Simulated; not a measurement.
# Run report: C$_{20}$Cl, geometry relaxation (part 1 of 4)

System: C$_{20}$Cl (slab, 21 atoms in the cell).
Method: DFT PBE, scalar-relativistic, plane waves, PAW, PAW set soft_1, spin-polarised.

The structure derives from an entry of the Crystallography Open Database. The input holds or restrains some coordinates. Forces given for the steps count only the free coordinates.

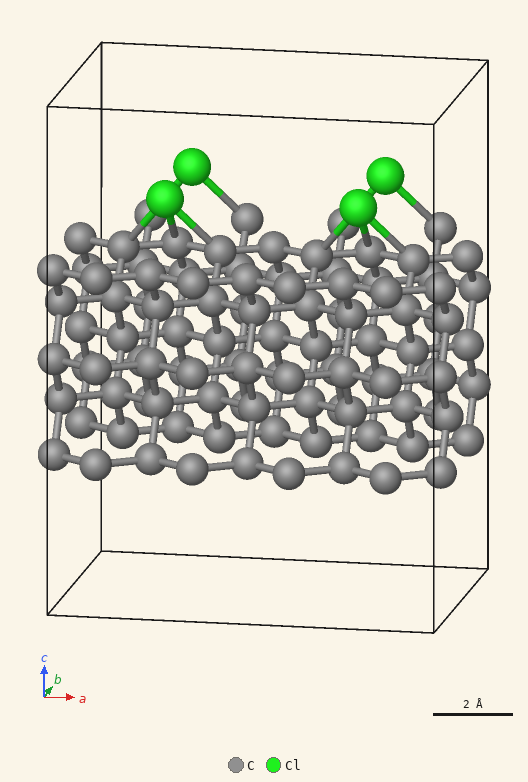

Figure 1. The starting structure (ball-and-stick view of the 2 × 2 repeat of the cell, with the vacuum cut short, seen slightly off an axis). An atom can appear more than once, as a periodic image.

### Key numbers

- outcome: converged under the restraints of the input
- electrons treated: 87
- free energy: −6082.3829 eV
- work function, top face: 6.68 eV
- work function, bottom face: 5.33 eV
- Fermi energy: 0.734 eV
- gap on the k-point mesh: none (metallic)
- net moment of the cell: 0.91 μB
- integrated absolute moment: 3.80 μB
- final volume: 367.63 Å³
- work function (upper face): 6.68 eV
- largest force (length of the vector) at the end, held atoms and coordinates included: 4.162 eV/Å
- hardware: 2 threads of Intel Xeon @ 2.50GHz (Skylake/Cascade Lake), 64 GiB of memory available, shared host
- wall time: 4.9 min (CPU time 9.6 min)
- peak memory: 1 GiB

Warnings of the run: the exchange-correlation potential is rough where the density is thin.

### Input
```yaml
crystal:
  lattice:
    - [5.0509324483, 0.0, 0.0]
    - [0.0, 3.5715485855, 0.0]
    - [0.0, 0.0, 20.3790411838]
  atoms:
    - { symbol: C, position: [0.25, 0.0, 0.1962800882] }
    - { symbol: C, position: [0.75, 0.0, 0.1962800882] }
    - { symbol: C, position: [0.0, 0.25, 0.1962800882] }
    - { symbol: C, position: [0.5, 0.25, 0.1962800882] }
    - { symbol: C, position: [0.0, 0.5, 0.2582424298] }
    - { symbol: C, position: [0.5, 0.5, 0.2582424298] }
    - { symbol: C, position: [0.25, 0.75, 0.2582424298] }
    - { symbol: C, position: [0.75, 0.75, 0.2582424298] }
    - { symbol: C, position: [0.25, 0.0024640196, 0.3199149154] }
    - { symbol: C, position: [0.75, 0.0024640196, 0.3199149154] }
    - { symbol: C, position: [0.0, 0.2475359804, 0.3199149154] }
    - { symbol: C, position: [0.5, 0.2475359804, 0.3199149154] }
    - { symbol: C, position: [0.0, 0.5097084332, 0.3835991953] }
    - { symbol: C, position: [0.5, 0.5097084332, 0.3835991953] }
    - { symbol: C, position: [0.25, 0.7402915668, 0.3835991953] }
    - { symbol: C, position: [0.75, 0.7402915668, 0.3835991953] }
    - { symbol: C, position: [0.25, 0.029493191, 0.4356947466] }
    - { symbol: C, position: [0.75, 0.029493191, 0.4356947466] }
    - { symbol: C, position: [0.0, 0.220506809, 0.4356947466] }
    - { symbol: C, position: [0.5, 0.220506809, 0.4356947466] }
    - { symbol: Cl, position: [0.5, 0.779493191, 0.5107921542], spin: 1.0 }
basis:
  ecutwfc: 420
kpoints:
  mp_grid: { grid: [5, 8, 1] }
hamiltonian:
  xc: pbe
  pseudopotentials: { kind: paw, paw: { folder: soft_1 } }
scf:
  occupations: { method: gaussian, width: 0.05 }
output:
  forces: true
  eigenvalues: true
  populations: true
  write_density: true
  write_potential: true
  elf: true
  volumetric_format: npy
magnetization:
  spin_polarized: true
relax:
  adjacent_minimum: "off"
  f_tol: 0.025
  max_steps: 16
  constraints:
    - { sites: [0, 1, 2, 3, 4, 5, 6, 7, 8, 9, 10, 11, 12, 13, 14, 15, 16, 17, 18, 19] }
    - { sites: [20], fix: xy }
efield:
  axis: 3
  dipole_correction: true
  ramp_width: 0.04
```

Launch command:
```bash
dft run input.yaml --threads 2 --pin off --max-ram 6144MiB --backend cpu --events-out ev --progress --plain --runs-dir out
```

### The program's output
```
Engine: dft, x86_64-unknown-linux-gnu
Pseudopotentials: kind: paw
Pseudopotential: C, paw, valence charge 4, recommended cutoff 420 eV (normal), [file]
Pseudopotential: Cl, paw, valence charge 7, recommended cutoff 420 eV (normal), [file]
Functional definition: PBE
  parameter kappa = 0.804
  parameter beta = 0.06672455060314922
  exchange = pbe_x(kappa = kappa, mu = beta*pi^2/3)
  correlation = pbe_c(beta = beta)
Crystal: 21 atoms, lattice volume = 367.631 Å³
Basis set: ecut = 420 eV, 7175 PW (Γ), exchange–correlation on 72×48×288 points (8 copies of the dense FFT grid, shifted against one another)
Bands: 65, of which v1, the nominal top of the filled ones, is band 44 counted from 1 (43 counted from 0)
Symmetry: 2 space group operations
k-points: 15 of 40 (time reversal used)
Non-local potential: C, projectors of the file, l = 0: 2, l = 1: 2, l = 2: 1
Non-local potential: Cl, projectors of the file, l = 0: 2, l = 1: 2, l = 2: 1
PAW form: soft (Blöchl's): semilocal exchange-correlation on the pseudo side does not see the compensation charge
PAW one-centre angular grid: C, 110 points (default); XC on 64 Gauss nodes
PAW one-centre angular grid: Cl, 110 points (default); XC on 64 Gauss nodes
Initial density: superposition of atomic densities (neutral atoms: chi_scale 0, normalization atom)
Starting moments: Σ|m| = 1 μB on 1 of 21 sites
Initial wavefunctions: pseudopotential atomic-orbital guess
Functional: x = pbe(κ = 0.804, μ = 0.2195149727645171), c = pbe(β = 0.06672455060314922)
```
